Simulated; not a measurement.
## Run report: Nb⁺, atomic calculation

The Nb⁺ ion in the configuration [Kr] 4d4. Computed at this level: scalar-relativistic Kohn-Sham, PBE, spin-unpolarised, spherical densities, point nucleus (the in-house radial solver).

**Input**
```
Z 41
configuration [Kr] 4d4
relativity scalar-relativistic
functional pbe,pbe
spin unpolarised
nucleus point
c 137.035999084
```

Energies in input and log are in hartree, lengths in bohr.

**The program's output**
```
1s      1   2.0000        -691.43930411
2s      1   2.0000         -96.91438672
2p      1   6.0000         -86.55977911
3s      1   2.0000         -16.36471774
3p      1   6.0000         -12.97966763
3d      1  10.0000          -7.44673709
4s      1   2.0000          -2.38164960
4p      1   6.0000          -1.50567376
4d      1   4.0000          -0.34208150
Etot -3819.3682098272106
Ekin 3932.5615481860573
Encl -9192.379643110533
Eh 1558.9920450438972
Exc -118.54215994663156
err 2.0054682499461112e-09
it 15
```

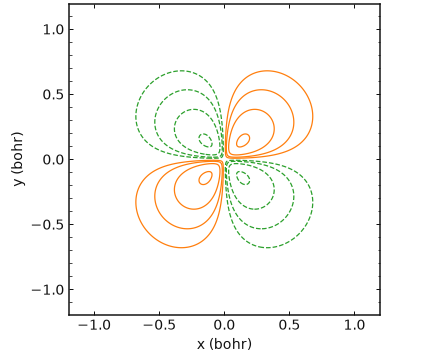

*The 3d(xy) orbital. The radial function comes from the spherical calculation and is multiplied by a real spherical harmonic; the overall sign is chosen so that the largest lobe of P(r) is positive; at the scalar-relativistic level it is the large component. In the xy plane through the nucleus, contours of ψ are drawn, solid for positive and dashed for negative values, each about twice the one before.*

It has the nodal planes xz and yz and no radial node. The maximum of P² lies at 0.335 bohr, ⟨r⟩ = 0.433 bohr, 90 % of the charge lies within 0.694 bohr, and the eigenvalue is −202.6 eV, with 10 electrons in the shell.

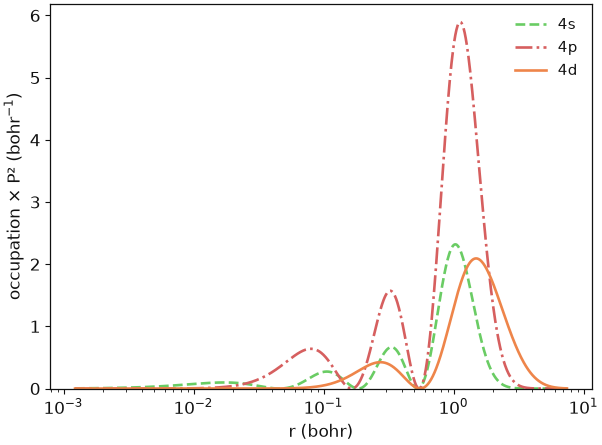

*The radial probability densities P² of 4p, 4d and 4s, each times its occupation.*

4s: outer maximum at 1.03 bohr, ⟨r⟩ = 1.16 bohr, 3 nodes, eigenvalue −64.8 eV; 4p: outer maximum at 1.12 bohr, ⟨r⟩ = 1.30 bohr, 2 nodes, eigenvalue −41.0 eV; 4d: outer maximum at 1.49 bohr, ⟨r⟩ = 2.06 bohr, 1 node, eigenvalue −9.31 eV.

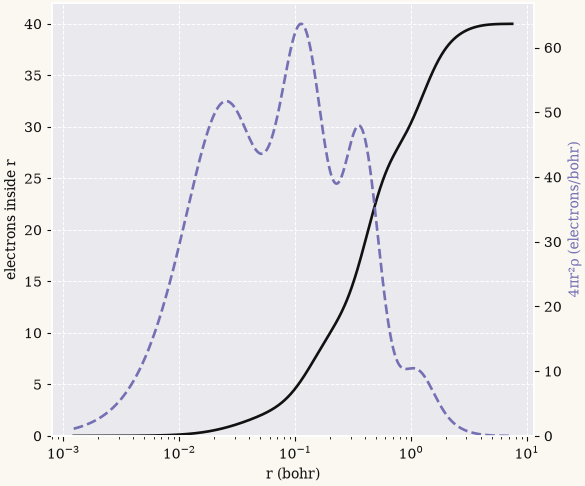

*The number of electrons inside radius r (solid) and the radial density 4πr²ρ (dashed).*

The count levels off at 40 electrons. Half of them lie within 0.427 bohr, 90 % within 1.64 bohr and 99 % within 3.38 bohr. The radial density has minima at 0.0510, 0.228 and 0.902 bohr, where the count stands at 2.0, 11.1 and 29.4; these part the shells that the density resolves.

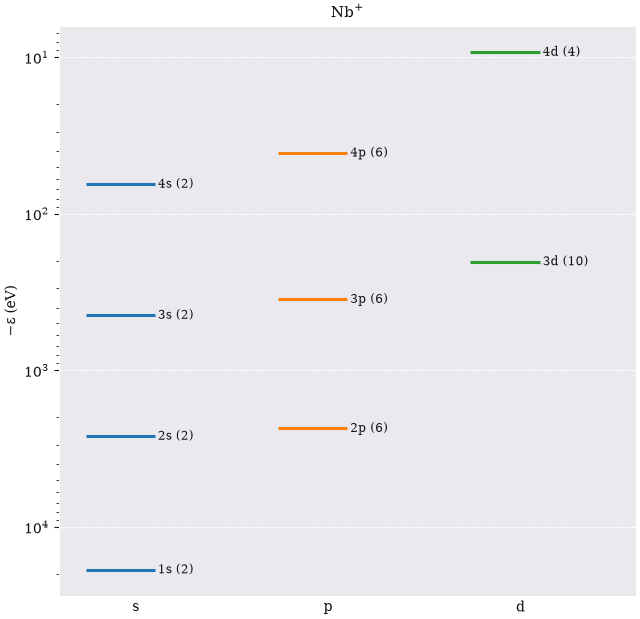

*All occupied levels, on a logarithmic scale of binding energy, are drawn by angular momentum (occupations in brackets).*

The highest occupied level is 4d at −9.31 eV. The highest 6 occupied levels, from the top down, are 4d (−9.31 eV), 4p (−41.0 eV), 4s (−64.8 eV), 3d (−202.6 eV), 3p (−353.2 eV), 3s (−445.3 eV). The semi-empirical ionisation energy (NIST) is 14.3 eV; minus the highest level, 9.31 eV, lies 35 % below it, as is usual for a semilocal functional, whose potential decays too fast.

**Key numbers**

```
                       quantity                      value
                        outcome                  converged
                   total energy         −3819.3682 hartree
                 kinetic energy          3932.5615 hartree
        electron–nucleus energy         −9192.3796 hartree
                 Hartree energy          1558.9920 hartree
    exchange–correlation energy        −118.542160 hartree
radius at density 0.001 e/bohr³                  4.09 bohr
                 SCF iterations                         15
                       hardware  1 CPU thread, shared host
```

The run behind this needed 0.11 s (wall time) on one thread (processor not recorded).
